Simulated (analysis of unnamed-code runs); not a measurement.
# Configuration coordinates: V_Cl in LiCl

A Cl vacancy (V_Cl) in LiCl (Fm3̄m), in a supercell of 128 atoms, PBE. The upper curve is the defect before it captures an electron that waits at the conduction-band edge, the lower one after the capture. Points are runs on the straight line between the two relaxed structures, lines harmonic fits.

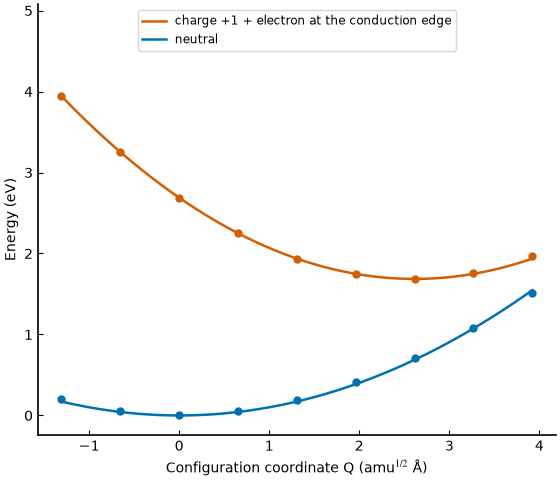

The two minima lie 2.61 amu¹ᐟ² Å apart, and the upper one is 1.69 eV higher. That 1.69 eV is the energy set free when the electron is captured; PBE makes gaps too small as a rule, so the true one is probably larger. The fitted curves cross 0.85 eV above the upper minimum, at Q = 5.02, beyond the computed points, so that figure rests on the fits. The curvatures amount to vibrations of 29 meV below and 35 meV above; with the relaxation energies of 0.72 and 1.00 eV this gives Huang–Rhys factors of 24.7 and 28.5. One effective coordinate stands for all vibrations here.

Wall times in the study that this comes from, which may hold more runs than are used here, all on 4 threads of Intel Xeon Platinum 8259CL at 2.50GHz (Skylake/Cascade Lake), shared host:

| run | level | formula | atoms | charge | k-mesh | cutoff | runs | wall time |
| --- | --- | --- | --- | --- | --- | --- | --- | --- |
| relaxation of atoms | PBE | Li64Cl63 | 127 | +1 | 1×1×1 | 420 eV | 1 | 75 s |
| relaxation of atoms | PBE, spin-polarised | Li64Cl63 | 127 | 0 | 1×1×1 | 420 eV | 1 | 2.2 min |
| write-host-input (post-processing) | PBE | LiCl | 2 | 0 | – | – | 2 | 0.29 to 0.36 s each |
| SCF | PBE | LiCl | 2 | 0 | 4×4×4 | 420 eV | 1 | 0.34 s |
| SCF, from a saved state | PBE | Li64Cl63 | 127 | +1 | 1×1×1 | 420 eV | 10 | 17 to 33 s each |
| SCF, from a saved state | PBE, spin-polarised | Li64Cl63 | 127 | 0 | 1×1×1 | 420 eV | 10 | 27 to 74 s each |
| SCF and fields at the nuclei, from a saved state | PBE, spin-polarised | Li64Cl63 | 127 | 0 | 1×1×1 | 420 eV | 1 | 55 s |
| SCF and bands | PBE | LiCl | 2 | 0 | 4×4×4 | 420 eV | 1 | 0.72 s |
| place-levels (post-processing) | PBE | Li64Cl63 | 127 | 0 | – | – | 1 | 0.45 s |

Each time is that of one step. Some steps read the files of earlier runs, which need not all be listed here.
